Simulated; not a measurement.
## Single-point calculation of W

- system: W (Pm-3n, 8 atoms in the cell)
- method: DFT, PBE, plane waves, PAW, no spin polarisation

The structure derives from an entry of the Crystallography Open Database. Figures and captions count atoms from 1; the log counts them from 0 in places.

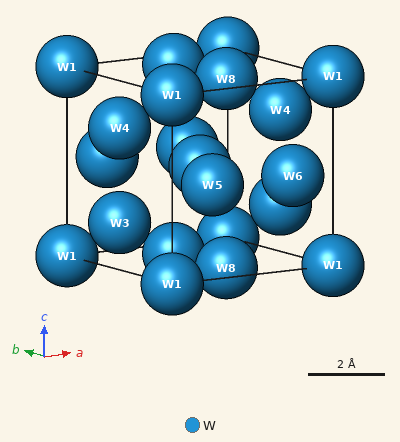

Figure 1. The structure as given in the input (spheres-only view of the cell of the calculation, seen at an oblique angle; atoms are numbered from 1 in the order of the input).

**Input**
```yaml
crystal:
  lattice:
    - [5.0783889759, 0.0, 0.0]
    - [0.0, 5.0783889759, 0.0]
    - [0.0, 0.0, 5.0783889759]
  atoms:
    - { symbol: W, position: [0.0, 0.0, 0.0] }
    - { symbol: W, position: [0.5, 0.5, 0.5] }
    - { symbol: W, position: [0.0, 0.5, 0.25] }
    - { symbol: W, position: [0.0, 0.5, 0.75] }
    - { symbol: W, position: [0.25, 0.0, 0.5] }
    - { symbol: W, position: [0.75, 0.0, 0.5] }
    - { symbol: W, position: [0.5, 0.75, 0.0] }
    - { symbol: W, position: [0.5, 0.25, 0.0] }
basis:
  ecutwfc: 420
kpoints:
  mp_grid: { grid: [4, 4, 4] }
  band_path:
    path:
      - [[0.0, 0.0, 0.0], [0.0, 0.5, 0.0], [0.5, 0.5, 0.0], [0.0, 0.0, 0.0], [0.5, 0.5, 0.5], [0.0, 0.5, 0.0]]
      - [[0.5, 0.5, 0.5], [0.5, 0.5, 0.0]]
    npoints: 14
hamiltonian:
  xc: pbe
scf:
  occupations: { method: fermi_dirac, width: 0.15 }
  n_extra_bands: 20
output:
  forces: true
  stress: true
  eigenvalues: true
  populations: true
  dos: { projected: true, de: 0.02, nscf_kmesh: { grid: [6, 6, 6] } }
  bader: true
  write_density: true
  write_potential: true
  elf: true
  volumetric_format: npy
```

Run on 1 thread of Intel Xeon (Granite Rapids), 176 GiB of memory available, shared host.

Command:
```bash
dft run input.yaml --threads 1 --pin off --max-ram 2560MiB --backend cpu --events-out ev --progress --plain --runs-dir out
```

**The program's output**
```
scf.n_extra_bands = 20 over 56 filled bands (N_el = 112.0): the run solves 76 bands
Engine: dft, x86_64-unknown-linux-gnu
Pseudopotentials: kind: paw
Pseudopotential: W, paw, valence charge 14, recommended cutoff 420 eV (normal), W.paw
Functional definition: PBE
  parameter kappa = 0.804
  parameter beta = 0.06672455060314922
  exchange = pbe_x(kappa = kappa, mu = beta*pi^2/3)
  correlation = pbe_c(beta = beta)
Crystal: 8 atoms, lattice volume = 130.972 Å³
Basis set: ecut = 420 eV, 2553 PW (Γ), exchange–correlation on 72×72×72 points (8 copies of the dense FFT grid, shifted against one another)
Bands: 76, of which v1, the nominal top of the filled ones, is band 56 counted from 1 (55 counted from 0)
Symmetry: 48 space group operations
Space group: Pm-3n (ITA 223), of the structure as read, at distance tolerance 5.1e-5 Å
k-points: 10 of 64
Non-local potential: W, projectors of the file, l = 0: 3, l = 1: 2, l = 2: 2, l = 3: 1
PAW form: soft (Blöchl's): semilocal exchange-correlation on the pseudo side does not see the compensation charge
PAW one-centre angular grid: W, 590 points (default); XC on 64 Gauss nodes
Initial density: superposition of atomic densities (neutral atoms: chi_scale 0, normalization atom), corrected by the library's trained network
Initial wavefunctions: pseudopotential atomic-orbital guess
Functional: x = pbe(κ = 0.804, μ = 0.2195149727645171), c = pbe(β = 0.06672455060314922)
SCF iter   1: F=—  HF=-83078.007279 eV  |F-HF|=—  |Δ(HF+E_count)|=         —  Δρ=3.52e-3  dr2=7.56e-3  ethr=1.77e-3  ⟨swp⟩=5.0  Hψ=2872  notcnv=0  defer=1
preconditioner: auto → Resta (q_TF=auto, 2.658 Å⁻¹)  ε∞=14.9  [insulator: Δε(μ)=0.414 eV  Ē_g=6.026 eV  σ=0.150 eV  W_gap=0.54  n_scr=32 (ndim 8)  ℏωp=22.5 eV  f_vac=0.000  D(μ)=2.86/eV (n_scr^D=18)  ε∞_Penn≈14.9]
SCF iter   2: F=—  HF=-83078.006520 eV  |F-HF|=—  |Δ(HF+E_count)|=   7.59e-4  Δρ=2.04e-3  dr2=2.57e-3  ethr=6.75e-6  ⟨swp⟩=1.9  Hψ=1010  notcnv=0  defer=1
SCF iter   3: F=—  HF=-83078.006388 eV  |F-HF|=—  |Δ(HF+E_count)|=   1.33e-4  Δρ=1.25e-4  dr2=9.61e-6  ethr=2.29e-6  ⟨swp⟩=2.2  Hψ=933  notcnv=0  defer=1
SCF iter   4: F=—  HF=-83078.006233 eV  |F-HF|=—  |Δ(HF+E_count)|=   1.54e-4  Δρ=3.49e-5  dr2=9.52e-7  ethr=8.58e-9  ⟨swp⟩=2.3  Hψ=1229  notcnv=0  defer=1
iter 5 did not close the SCF: its close was put off for the readings that it lacked (scf_convergence_deferred on its scf_iter line)
SCF iter   5: F=-83078.006233 eV  HF=-83078.006233 eV  |F-HF|=5.15e-9  |Δ(HF+E_count)|=   1.53e-8  Δρ=4.77e-6  dr2=2.45e-8  ethr=8.50e-10  ⟨swp⟩=1.2  Hψ=784  notcnv=0  defer=1
SCF iter   6: F=-83078.006233 eV  HF=-83078.006233 eV  |F-HF|=1.16e-10  |Δ(HF+E_count)|=   3.16e-9  Δρ=9.41e-7  dr2=8.18e-10  ethr=2.19e-11  ⟨swp⟩=7.0  Hψ=3958  notcnv=0
SCF 1 converged in 6 iterations: F = -83078.006233 eV  dr2 = 8.18e-10
  greatest PAW one-centre occupation: 1.000 electrons in one spin orbital (limit 2), on the W atom at site 1 (counted from 0), in its partial waves of l = 0
```

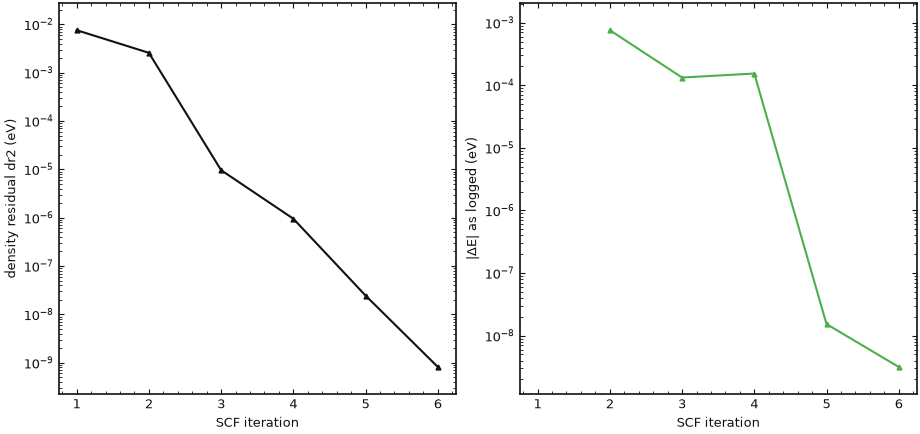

Figure 2. Convergence of the self-consistent field: density residual dr2 and size of the energy change against the SCF iteration. The residual falls at every step.

```
NSCF: frozen V_eff on 86 k-points
NSCF: frozen V_eff on 20 k-points
SCF converged after 6 iterations
Free energy (F): -83078.006233 eV
Harris-Foulkes:  -83078.006233 eV  (|F-HF|=1.16e-10)
Internal energy: -83077.763571 eV  (E = F + TS)
E sigma→0 (E₀):  -83077.884902 eV
Entropy (-TS):   -0.242662 eV (-30.333 meV/atom)
Fermi energy:    21.619424 eV
--- Per-component energies (eV) ---
  E_band       = -740.640437
  E_kinetic    = 3593.257778
  E_local      = -5028.352971  (includes V_loc(G=0)·N_el)
  E_nonlocal   = 3.514379
  E_hartree    = 1798.651516
  E_xc         = -2133.404872
  E_vxc        = -1907.531469  (∫ρ·V_xc dr)
  E_paw        = -68499.202786  (= ΣΔE_a)
  E_vpaw       = -998.831034  (= ΣTr[D̂ρ^β])
  E_aug_tail   = -0.000477  (compensation charges beyond the density's cutoff)
  E_ewald      = -12812.226138
  E_smearing   = -0.242662  (= −TS)
  E_closure    = -0.000000  (closes the sum)
  Σ components = -83078.006233   (vs F -83078.006233, Δ=0.00e0)
--- Forces (eV/Å), atoms counted from 1 ---
  atom   1  W      0.00000000     0.00000000     0.00000000
  atom   2  W      0.00000000    -0.00000000     0.00000000
  atom   3  W     -0.00000000    -0.00000000    -0.00000000
  atom   4  W     -0.00000000    -0.00000000    -0.00000000
  atom   5  W      0.00000000     0.00000000     0.00000000
  atom   6  W     -0.00000000    -0.00000000    -0.00000000
  atom   7  W     -0.00000000    -0.00000000     0.00000000
  atom   8  W      0.00000000    -0.00000000     0.00000000
  max |Σ_I F_I| component: 1.50e-17 eV/Å
--- Stress (GPa, compression-positive) ---
       -0.001176      -0.000000      -0.000000
       -0.000000      -0.001176      -0.000000
       -0.000000       0.000000      -0.001176
  P = ⅓ Tr σ = -0.0012 GPa (-0.012 kbar)
--- Band table (eV; the first three rows and the last of 10) ---
  k-point 0: bands = ["-52.4045", "-52.3616", "-52.3616", "-52.2263", "-52.2263", "-52.2263", "-51.9726", "-51.9626", "-17.4784", "-17.4784", "-17.3424", "-17.0051", "-17.0051", "-17.0051", "-16.6843", "-16.6843", "-16.6843", "-16.4878", "-16.4878", "-16.4878", "-16.3911", "-16.3911", "-16.3911", "-16.0590", "-16.0590", "-16.0590", "-16.0437", "-16.0437", "-16.0437", "-15.7254", "-15.7254", "-15.7254", "12.3709", "15.8218", "15.8218", "16.7890", "17.2747", "17.2747", "17.2747", "17.8538", "18.2250", "18.2250", "18.2250", "18.7912", "18.7912", "18.7912", "18.9081", "19.5125", "19.5125", "19.5362", "19.5362", "19.5362", "20.1257", "20.1257", "21.1460", "21.1460", "21.1460", "23.1953", "23.1953", "23.1953", "23.2270", "23.2270", "23.2270", "23.3925", "23.3925", "24.5054", "24.5054", "25.4744", "25.4744", "25.4744", "26.4740", "26.4740", "26.4740", "27.2947", "27.2947", "27.2947"]
  k-point 1: bands = ["-52.3938", "-52.3654", "-52.3460", "-52.2483", "-52.2263", "-52.2263", "-51.9717", "-51.9647", "-17.4870", "-17.4325", "-17.1923", "-16.9896", "-16.9896", "-16.8902", "-16.7389", "-16.7389", "-16.6128", "-16.4738", "-16.4574", "-16.4574", "-16.4148", "-16.4148", "-16.4054", "-16.1763", "-16.0962", "-16.0419", "-16.0419", "-16.0218", "-16.0218", "-15.9785", "-15.7299", "-15.7299", "12.9327", "15.5553", "16.0710", "16.2883", "17.2512", "17.2512", "17.6751", "17.9313", "17.9313", "18.0268", "18.2821", "18.3301", "18.7162", "18.9059", "18.9335", "18.9335", "19.8999", "19.8999", "19.9999", "20.1069", "20.3669", "20.3819", "21.0117", "21.0117", "21.6940", "21.7333", "22.8111", "22.8111", "23.1305", "23.5010", "23.8363", "23.8363", "24.0185", "24.1388", "25.1917", "25.2359", "25.4714", "25.4714", "25.7531", "25.7531", "25.9249", "26.4818", "27.8178", "27.8178"]
  k-point 2: bands = ["-52.3767", "-52.3767", "-52.2997", "-52.2997", "-52.2263", "-52.2263", "-51.9688", "-51.9688", "-17.4723", "-17.4723", "-16.9753", "-16.9753", "-16.7726", "-16.7726", "-16.6668", "-16.6668", "-16.6140", "-16.6140", "-16.4895", "-16.4895", "-16.4397", "-16.4397", "-16.3936", "-16.3936", "-16.2042", "-16.2042", "-16.0258", "-16.0258", "-16.0008", "-16.0008", "-15.7348", "-15.7348", "14.3345", "14.3345", "16.0199", "16.0199", "17.1691", "17.1691", "17.7278", "17.7278", "17.9208", "17.9208", "18.4481", "18.4481", "19.0655", "19.0655", "19.2266", "19.2266", "20.0175", "20.0175", "20.4157", "20.4157", "20.4730", "20.4730", "20.6659", "20.6659", "22.1494", "22.1494", "22.3519", "22.3519", "22.7466", "22.7466", "23.6138", "23.6138", "24.4271", "24.4271", "24.8716", "24.8716", "24.9226", "24.9226", "26.3563", "26.3563", "26.8940", "26.8940", "27.2763", "27.2763"]
  k-point 9: bands = ["-52.2999", "-52.2999", "-52.2999", "-52.2999", "-52.2999", "-52.2999", "-51.9728", "-51.9728", "-16.8223", "-16.8223", "-16.8223", "-16.8223", "-16.8223", "-16.8223", "-16.7351", "-16.7351", "-16.4833", "-16.4833", "-16.4833", "-16.4833", "-16.4833", "-16.4833", "-16.4485", "-16.4485", "-16.4485", "-16.4485", "-16.1096", "-16.1096", "-16.1096", "-16.1096", "-16.1096", "-16.1096", "16.5511", "16.5511", "16.5511", "16.5511", "16.5511", "16.5511", "17.0571", "17.0571", "18.3648", "18.3648", "18.3648", "18.3648", "19.2188", "19.2188", "19.2188", "19.2188", "19.2188", "19.2188", "20.1964", "20.1964", "20.1964", "20.1964", "20.1964", "20.1964", "22.9096", "22.9096", "22.9096", "22.9096", "22.9096", "22.9096", "24.5671", "24.5671", "24.5671", "24.5671", "24.5671", "24.5671", "25.4075", "25.4075", "25.4820", "25.4820", "25.4820", "25.4820", "25.9943", "25.9943"]
--- Löwdin populations: 8 sites ---
  site symbol       q [e]
     0      W     13.8897
     1      W     13.8897
     2      W     13.8568
     3      W     13.8568
     4      W     13.8568
     5      W     13.8568
     6      W     13.8568
     7      W     13.8568
  spilling = 0.009639 (of n_electrons = 112.000000)
--- Bader charges: 8 sites ---
  site symbol  charge [e]  shift [e]
     0      W     -0.2056     0.0000
     1      W     -0.2057     0.0000
     2      W      0.0686     0.0000
     3      W      0.0685     0.0000
     4      W      0.0686     0.0000
     5      W      0.0685     0.0000
     6      W      0.0685     0.0000
     7      W      0.0686     0.0000
  estimated error of the sums over rays = 5.3e-4 e
```

**File bader_charges.tsv**
```
# site	symbol	x_ang	y_ang	z_ang	partial_charge_e	electrons	volume_ang3	relative_density_drop	shared_charge_e	partial_wave_shift_e
# quadrature_error_electrons = 5.3e-4
0	W	0.0000	0.0000	0.0000	-0.20563	74.20563	16.74	-	-0.20563	0.00000
1	W	2.5392	2.5392	2.5392	-0.20569	74.20569	16.74	-	-0.20569	0.00000
2	W	0.0000	2.5392	1.2696	0.06856	73.93144	16.25	-	0.06856	0.00000
3	W	0.0000	2.5392	3.8088	0.06855	73.93145	16.25	-	0.06855	0.00000
4	W	1.2696	0.0000	2.5392	0.06856	73.93144	16.25	-	0.06856	0.00000
5	W	3.8088	0.0000	2.5392	0.06855	73.93145	16.25	-	0.06855	0.00000
6	W	2.5392	3.8088	0.0000	0.06854	73.93146	16.25	-	0.06854	0.00000
7	W	2.5392	1.2696	0.0000	0.06856	73.93144	16.25	-	0.06856	0.00000
```

**Summary**

- outcome: converged
- space group (tolerance 0.01 Å): Pm-3n (223)
- electrons treated: 112
- free energy: −83078.0062 eV
- Fermi energy: 21.619 eV
- gap on the k-point mesh: none (metallic)
- pressure: 0.00 GPa
- largest force (length of the vector): under 0.001 eV/Å
- wall time: 70 s
- peak memory: 0.66 GiB

**Remarks**

These settings are looser than, or depart from, a standard set-up, so the numbers are not reference values for this system. Results for this metal are sensitive to the k-point mesh. Spin–orbit coupling is left out, which matters for W.
